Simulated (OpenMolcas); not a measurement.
**Re²⁺ among point charges: CASSCF and CASPT2 levels and susceptibility**

How does a field of 8 point charges split the states of Re²⁺, and what χT follows?

Program: OpenMolcas 26.06. Level of theory: state-averaged CASSCF and CASPT2, spin-orbit coupling by RASSI with atomic mean-field integrals. These are calculated values, not measurements, unless marked.

## Step 1: What is computed

* Species: Re²⁺ (rhenium, Z = 75, 73 electrons)
* Basis: ANO-RCC-VDZP [7s6p4d2f1g], 68 functions
* Scalar Hamiltonian: DKH2, point nucleus
* Inactive shells: 1s 2s 2p 3s 3p 3d 4s 4p 4d 4f 5s 5p
* Active space: 5 electrons in 5 orbitals (5d)
* Some configurations of this space: 5d5
* Orbitals: optimised for each spin and parity, averaged over all roots

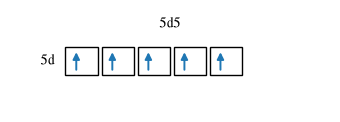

Occupation of the outer shells (arrows by Hund's rule).

The ion sits among 8 point charges of -1 e arranged as a cube (Oh), 2.13 Å from the ion.

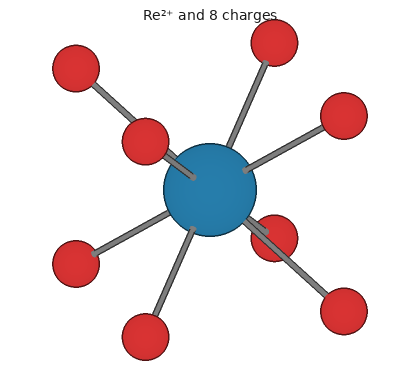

The ion and the point charges (red).

Each step is its own input file, run in one work folder so that later steps find the files of earlier ones. Labels, J, g values, rates, χT and fits are worked out afterwards by a script from the matrices that RASSI stores. The input lists half of the charges; inversion (Group=XYZ) makes the rest.

## Step 2: Basis and integrals

Input file a.inp:

```
&GATEWAY
Coord
1

Re 0.0 0.0 0.0
Basis=ANO-RCC-VDZP
Group=XYZ
NoMove
AngMom=0.0 0.0 0.0
AMFI
XField
4 Angstrom 0
1.229756 1.229756 1.229756 -1.000000
1.229756 1.229756 -1.229756 -1.000000
1.229756 -1.229756 1.229756 -1.000000
1.229756 -1.229756 -1.229756 -1.000000
&SEWARD
```

Command:

```console
OMP_NUM_THREADS=1 MOLCAS_MEM=1689 MOLCAS_PROJECT=a pymolcas a.inp > a.log
```

The program printed:

```text
Basis set label: RE.ANO-RCC...7S6P4D2F1G.

      Electronic valence basis set:
      ------------------
      Associated Effective Charge  75.000000 au
      Associated Actual Charge     75.000000 au
      Nuclear Model: Point charge

      Shell  nPrim  nBasis  Cartesian Spherical Contaminant
         s      24       7        X
         p      21       6        X
         d      15       4                 X
         f      11       2                 X
         g       4       1                 X
                  Relativistic Douglas-Kroll-Hess integrals:
                    - DKH order of Hamiltonian: 2
                    - DKH order of Properties : 0
                  Atomic mean-field integrals
```

## Step 3: Reference wave functions, sextets of even parity, 1 root

Input file a.inp:

```
&RASSCF
FileOrb=start.orb
Symmetry=1
Spin=6
nActEl=5 0 0
Inactive=15 19
Ras2=5 0
CIRoot=1 1 1
SDav=1
CIMx=300
Iter=120 100
PrWF=0.3
OrbListing=Nothing
MaxOrb=0
>>> COPY $Project.JobIph JOB001
```

Command:

```console
OMP_NUM_THREADS=1 MOLCAS_MEM=1689 MOLCAS_PROJECT=a pymolcas a.inp > a.log
```

start.orb holds the contracted functions of the basis, ordered by shell, or the orbitals of the step before.

The program printed, shortened:

```text
[...]
      Number of active orbitals                  5
[...]
      Spin quantum number                      2.5
[...]
      Active orbitals                            5   0
[...]
      Number of CSFs                             1
      Number of root(s) required                 1
[...]
      Convergence after 10 iterations
[...]
      Natural orbitals and occupation numbers for root  1
      sym 1:   1.000000   1.000000   1.000000   1.000000   1.000000
::    RASSCF root number  1 Total energy: -16679.78412737
```

## Step 4: CASSCF: quartets of even parity, 24 roots

Input file a.inp:

```
&RASSCF
FileOrb=start.orb
Symmetry=1
Spin=4
nActEl=5 0 0
Inactive=15 19
Ras2=5 0
CIRoot=24 24 1
SDav=24
CIMx=300
Iter=120 100
PrWF=0.3
OrbListing=Nothing
MaxOrb=0
>>> COPY $Project.JobIph JOB002
```

Command:

```console
OMP_NUM_THREADS=1 MOLCAS_MEM=1689 MOLCAS_PROJECT=a pymolcas a.inp > a.log
```

The program printed, shortened:

```text
[...]
      Number of active orbitals                  5
[...]
      Spin quantum number                      1.5
[...]
      Active orbitals                            5   0
[...]
      Number of CSFs                            24
      Number of root(s) required                24
[...]
      Convergence after  8 iterations
[...]
      Natural orbitals and occupation numbers for root  1
      sym 1:   1.053311   0.989161   1.894113   0.107805   0.955610
      Natural orbitals and occupation numbers for root  2
      sym 1:   0.107742   0.989101   1.053228   0.955747   1.894183
      Natural orbitals and occupation numbers for root  3
      sym 1:   0.996184   0.065136   1.934929   0.998388   1.005363
::    RASSCF root number  1 Total energy: -16679.70955210
::    RASSCF root number  2 Total energy: -16679.70955210
::    RASSCF root number  3 Total energy: -16679.70955210
[...]
::    RASSCF root number 21 Total energy: -16679.61174304
::    RASSCF root number 22 Total energy: -16679.60053925
::    RASSCF root number 23 Total energy: -16679.60053925
::    RASSCF root number 24 Total energy: -16679.60053925
```

## Step 5: CASSCF: doublets of even parity, 75 roots

Input file a.inp:

```
&RASSCF
FileOrb=start.orb
Symmetry=1
Spin=2
nActEl=5 0 0
Inactive=15 19
Ras2=5 0
CIRoot=75 75 1
SDav=75
CIMx=300
Iter=120 100
PrWF=0.3
OrbListing=Nothing
MaxOrb=0
>>> COPY $Project.JobIph JOB003
```

The program printed, shortened:

```text
[...]
      Number of active orbitals                  5
[...]
      Spin quantum number                      0.5
[...]
      Active orbitals                            5   0
[...]
      Number of CSFs                            75
      Number of root(s) required                75
[...]
      Convergence after  8 iterations
[...]
      Natural orbitals and occupation numbers for root  1
      sym 1:   0.126196   0.934843   1.862589   0.122198   1.954174
      Natural orbitals and occupation numbers for root  2
      sym 1:   0.126140   0.122227   1.862595   0.934861   1.954178
      Natural orbitals and occupation numbers for root  3
      sym 1:   0.133623   0.133788   1.956262   0.923402   1.852925
::    RASSCF root number  1 Total energy: -16679.68504297
::    RASSCF root number  2 Total energy: -16679.68504297
::    RASSCF root number  3 Total energy: -16679.68504297
[...]
::    RASSCF root number 27 Total energy: -16679.61088063
::    RASSCF root number 28 Total energy: -16679.61088063
::    RASSCF root number 29 Total energy: -16679.61077548
::    RASSCF root number 30 Total energy: -16679.61077548
```

## Step 6: RASSI: spin-orbit coupling between the states

Input file a.inp:

```
&RASSI
NrOfJobIphs=3 1 24 75
1
1 2 3 4 5 6 7 8 9 10 11 12 13 14 15 16 17 18 19 20 21 22 23 24
1 2 3 4 5 6 7 8 9 10 11 12 13 14 15 16 17 18 19 20 21 22 23 24 25 26 27
28 29 30 31 32 33 34 35 36 37 38 39 40 41 42 43 44 45 46 47 48 49 50 51
52 53 54 55 56 57 58 59 60 61 62 63 64 65 66 67 68 69 70 71 72 73 74 75
IphNames
JOB001
JOB002
JOB003
EJob
SpinOrbit
DIPRint=1.0
SOCoupling=1000.0
Subsets=2
Property=9
'ANGMOM' 1 'ANGMOM' 2 'ANGMOM' 3 'MLTPL  1' 1 'MLTPL  1' 2 'MLTPL  1' 3
'AMFI' 1 'AMFI' 2 'AMFI' 3
SOProperty=3
'ANGMOM' 1 'ANGMOM' 2 'ANGMOM' 3
```

The program printed:

```text
SPIN-FREE ENERGIES:
  (Shifted by EMIN (a.u.) =     -16679.7841273725)

 SF State       Relative EMIN(au)   Rel lowest level(eV)    D:o, cm**(-1)      L_eff

     1             0.0000000000        0.0000000000              0.0000         0.0
     2             0.0745752680        2.0292964231          16367.3795         3.2
     3             0.0745752680        2.0292964231          16367.3795         3.2
     4             0.0745752680        2.0292964231          16367.3795         3.2
     5             0.0908148408        2.4711977097          19931.5537         3.7
     6             0.0908148408        2.4711977097          19931.5537         3.7
     7             0.0908148408        2.4711977097          19931.5537         3.7
    26             0.0990844058        2.6962240359          21746.5134         4.8
    27             0.0990844058        2.6962240359          21746.5134         4.8
    28             0.0990844058        2.6962240359          21746.5134         4.8
     8             0.0992673125        2.7012011831          21786.6568         4.0
     9             0.0997918880        2.7154756090          21901.7878         4.0
    10             0.0997918880        2.7154756090          21901.7878         4.0
    11             0.1162114429        3.1622744581          25505.4636         2.5
    12             0.1162114429        3.1622744581          25505.4636         2.5
    13             0.1162114429        3.1622744581          25505.4636         2.5
    29             0.1215055190        3.3063336090          26667.3790         5.5
    30             0.1215055190        3.3063336090          26667.3790         5.5
    31             0.1215055190        3.3063336090          26667.3790         5.5
    32             0.1216404696        3.3100058018          26696.9972         5.1
    14             0.1225961206        3.3360103898          26906.7384         2.0
    15             0.1225961206        3.3360103898          26906.7384         2.0
    33             0.1272808940        3.4634895688          27934.9273         5.2
    34             0.1272808940        3.4634895688          27934.9273         5.2
    35             0.1272808940        3.4634895688          27934.9273         5.2
    36             0.1333194485        3.6278070067          29260.2368         5.4
    37             0.1333194485        3.6278070067          29260.2368         5.4
    16             0.1383034461        3.7634284922          30354.0979         2.4
    17             0.1383034461        3.7634284922          30354.0979         2.4
    18             0.1383034461        3.7634284922          30354.0979         2.4
    38             0.1418290364        3.8593646906          31127.8755         6.0
    39             0.1505585172        4.0969059640          33043.7751         4.8
    40             0.1505585172        4.0969059640          33043.7751         4.8
    41             0.1505585172        4.0969059640          33043.7751         4.8
    42             0.1519660198        4.1352060619          33352.6862         4.1
    43             0.1519660198        4.1352060619          33352.6862         4.1
    44             0.1520428703        4.1372972706          33369.5529         3.9
    45             0.1520428703        4.1372972706          33369.5529         3.9
    46             0.1520428703        4.1372972706          33369.5529         3.9
    19             0.1625254924        4.4225439487          35670.2225         3.0
Eigenvalues of complex Hamiltonian:
   -----------------------------------
  (Shifted by EMIN (a.u.) =     -16679.7841273725)

 SO State       Relative EMIN(au)   Rel lowest level(eV)    D:o, cm**(-1)     J-value

     1            -0.0089905007        0.0000000000              0.0000         2.4
     2            -0.0089905007        0.0000000000              0.0000         1.6
     3            -0.0089905007        0.0000000000              0.0000         2.3
     4            -0.0089905007        0.0000000000              0.0000         1.5
     5            -0.0088844149        0.0028867423             23.2831         2.0
     6            -0.0088844149        0.0028867423             23.2831         2.0
     7             0.0534899913        1.7001808007          13712.8829         2.7
     8             0.0534899913        1.7001808015          13712.8830         2.2
     9             0.0534899913        1.7001808015          13712.8830         2.2
    10             0.0534899913        1.7001808007          13712.8829         2.7
    11             0.0636256145        1.9759851602          15937.3951         3.1
    12             0.0636256145        1.9759851602          15937.3951         3.1
    13             0.0659409707        2.0389892099          16445.5571         2.6
    14             0.0659409707        2.0389892099          16445.5571         2.6
    15             0.0668423828        2.0635178844          16643.3942         2.8
    16             0.0668423828        2.0635178843          16643.3942         2.6
    17             0.0668423828        2.0635178843          16643.3942         2.6
    18             0.0668423828        2.0635178844          16643.3942         2.8
    19             0.0805682568        2.4370179438          19655.8753         2.6
    20             0.0805682568        2.4370179438          19655.8753         2.6
    21             0.0818128367        2.4708846875          19929.0290         3.7
    22             0.0818128367        2.4708846875          19929.0290         3.7
    23             0.0823325575        2.4850270099          20043.0945         3.5
    24             0.0823325575        2.4850270098          20043.0945         3.8
    25             0.0823325575        2.4850270098          20043.0945         3.8
    26             0.0823325575        2.4850270099          20043.0945         3.5
    27             0.0829917338        2.5029641120          20187.7670         3.3
    28             0.0829917338        2.5029641120          20187.7670         3.4
    29             0.0829917338        2.5029641120          20187.7670         3.7
    30             0.0829917338        2.5029641120          20187.7670         3.7
    31             0.0877309917        2.6319258892          21227.9139         3.2
    32             0.0877309917        2.6319258889          21227.9139         4.0
    33             0.0877309917        2.6319258889          21227.9139         4.0
    34             0.0877309917        2.6319258892          21227.9139         3.2
    35             0.0891491050        2.6705147183          21539.1538         3.8
    36             0.0891491050        2.6705147183          21539.1538         3.8
    37             0.0914553979        2.7332721443          22045.3266         3.4
    38             0.0914553979        2.7332721443          22045.3266         3.4
    39             0.0926580681        2.7659984666          22309.2822         3.8
    40             0.0926580681        2.7659984667          22309.2822         3.5
    41             0.0926580681        2.7659984666          22309.2822         3.8
Weights of the five most important spin-orbit-free states for each spin-orbit state.

 SO State  Total energy (au)           Spin-free states, spin, and weights
 -------------------------------------------------------------------------------------------------------
    1        -0.008991       1 2.5  0.9071    3 1.5  0.0277    2 1.5  0.0201   17 1.5  0.0123   16 1.5  0.0116
    2        -0.008991       1 2.5  0.9071    4 1.5  0.0280    2 1.5  0.0153   18 1.5  0.0133    3 1.5  0.0098
    3        -0.008991       1 2.5  0.9071    3 1.5  0.0262    2 1.5  0.0176   17 1.5  0.0130   16 1.5  0.0095
    4        -0.008991       1 2.5  0.9071    4 1.5  0.0282    2 1.5  0.0179   18 1.5  0.0122   16 1.5  0.0111
    5        -0.008884       1 2.5  0.9108    4 1.5  0.0175    3 1.5  0.0175    2 1.5  0.0175   18 1.5  0.0100
    6        -0.008884       1 2.5  0.9108    4 1.5  0.0175    3 1.5  0.0175    2 1.5  0.0175   18 1.5  0.0100
    7         0.053490       4 1.5  0.2140   26 0.5  0.1367    2 1.5  0.1310    3 1.5  0.0924   27 0.5  0.0664
    8         0.053490       3 1.5  0.1992    2 1.5  0.1607   28 0.5  0.1296   27 0.5  0.0806    4 1.5  0.0775
    9         0.053490       3 1.5  0.1991    2 1.5  0.1608   28 0.5  0.1295   27 0.5  0.0805    4 1.5  0.0776
   10         0.053490       4 1.5  0.2142   26 0.5  0.1369    2 1.5  0.1307    3 1.5  0.0926   27 0.5  0.0659
   11         0.063626       4 1.5  0.2163    2 1.5  0.2163    3 1.5  0.2163    1 2.5  0.0567   27 0.5  0.0447
   12         0.063626       4 1.5  0.2163    2 1.5  0.2163    3 1.5  0.2163    1 2.5  0.0567   27 0.5  0.0447
```

These steps took 26 s in all on 1 thread of Arm Neoverse V1, shared host.

States without spin-orbit coupling:

| state | degeneracy | E (cm-1) | free-ion L (%) |
| --- | --- | --- | --- |
| 6A1 | 1 | 0 | S (100) |
| 4T1 | 3 | 16367 | G (64) |
| 4T2 | 3 | 19932 | G (76) |
| 2T2 | 3 | 21747 | I (40) |
| 4A1 | 1 | 21787 | G (100) |
| 4E | 2 | 21902 | G (99) |
| 4T2 | 3 | 25505 | D (75) |
| 2T1 | 3 | 26667 | I (68) |
| 2A2 | 1 | 26697 | I (65) |
| 4E | 2 | 26907 | D (99) |
| 2T2 | 3 | 27935 | I (62) |
| 2E | 2 | 29260 | I (64) |
| 4T1 | 3 | 30354 | P (64) |
| 2A1 | 1 | 31128 | I (99) |
| 2T2 | 3 | 33044 | I (57) |
| 2E | 2 | 33353 | D (52) |
| 2T1 | 3 | 33370 | F (46) |
| 4A2 | 1 | 35670 | F (100) |
| 2T2 | 3 | 35853 | G (48) |
| 2A1 | 1 | 37722 | G (97) |
| 4T1 | 3 | 37834 | F (91) |
| 2T1 | 3 | 38023 | H (71) |
| 2E | 2 | 38046 | G (75) |
| 2A2 | 1 | 39014 | F (74) |

With spin-orbit coupling:

```tsv
E (cm-1)	Degeneracy	Label	2S+1	g
0.0	4	Γ8	6	
23.3	2	Γ7	6	3.27 3.27 3.27
13713	4	Γ8	4	
15937	2	Γ7	4	2.37 2.37 2.37
16446	2	Γ6	4	2.14 2.14 2.14
16643	4	Γ8	4	
19656	2	Γ7	4	0.55 0.55 0.55
19929	2	Γ6	4	2.07 2.07 2.07
20043	4	Γ8	4	
20188	4	Γ8	4	
21228	4	Γ8	4	
21539	2	Γ6	4	2.28 2.28 2.28
22045	2	Γ7	4	0.98 0.98 0.98
22309	4	Γ8	4	
22888	2	Γ7	4	2.21 2.21 2.21
23613	4	Γ8	4	
24878	2	Γ7	4	1.48 1.48 1.48
25024	4	Γ8	4	
25496	4	Γ8	4	
26534	2	Γ6	4	0.52 0.52 0.52
26822	2	Γ7	2	2.63 2.63 2.63
27262	4	Γ8	4	
27393	2	Γ6	2	2.12 2.12 2.12
28369	2	Γ6	4	2.33 2.33 2.33
```

The table of states holds 24 of 43 computed; the rest, higher up, is left out. Principal g values are given for doublets only; a zero marks a field direction without first-order Zeeman splitting.

Powder χT (cm³ K/mol): 2.79 at 2 K, 3.08 at 5 K, 3.48 at 10 K, 3.89 at 20 K, 4.14 at 50 K, 4.19 at 100 K, 4.20 at 150 K, 4.20 at 200 K, 4.20 at 250 K, 4.21 at 300 K.

A ligand-field fit to the states below 45000 cm-1 gives 10Dq = -7557 cm-1, B = 722 cm-1 and C = 2927 cm-1 (C/B = 4.06), with a deviation of 160 cm-1.

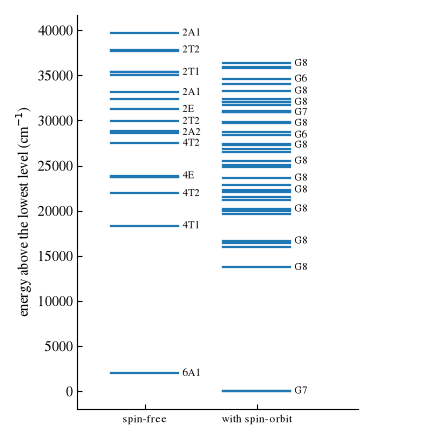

The states in the field without (left) and with (right) spin-orbit coupling.

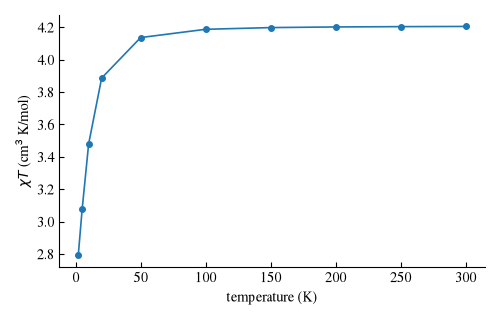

χT against temperature.

Orbitals of the lowest block (energies include the constant potential of the surroundings):

| shell | space | energy (hartree) | mean occupation | ⟨r²⟩ (bohr²) |
| --- | --- | --- | --- | --- |
| 1s | inactive | -2641.5423 | 2.000 | 0.000416 |
| 2s | inactive | -462.4435 | 2.000 | 0.00679 |
| 2p | inactive | -405.0917 | 6.000 | 0.00563 |
| 3s | inactive | -108.3546 | 2.000 | 0.0443 |
| 3p | inactive | -91.0274 | 6.000 | 0.0450 |
| 3d | inactive | -70.5236 | 10.000 | 0.0377 |
| 4s | inactive | -22.7518 | 2.000 | 0.220 |
| 4p | inactive | -16.9339 | 6.000 | 0.248 |
| 4d | inactive | -9.3262 | 10.000 | 0.290 |
| 4f | inactive | -0.8539 | 14.000 | 0.406 |
| 5s | inactive | -2.3354 | 2.000 | 1.25 |
| 5p | inactive | -0.7603 | 6.000 | 1.67 |
| 5d | RAS2 |  | 5.000 | 3.88 |

(Continued in part 2 of 2.)
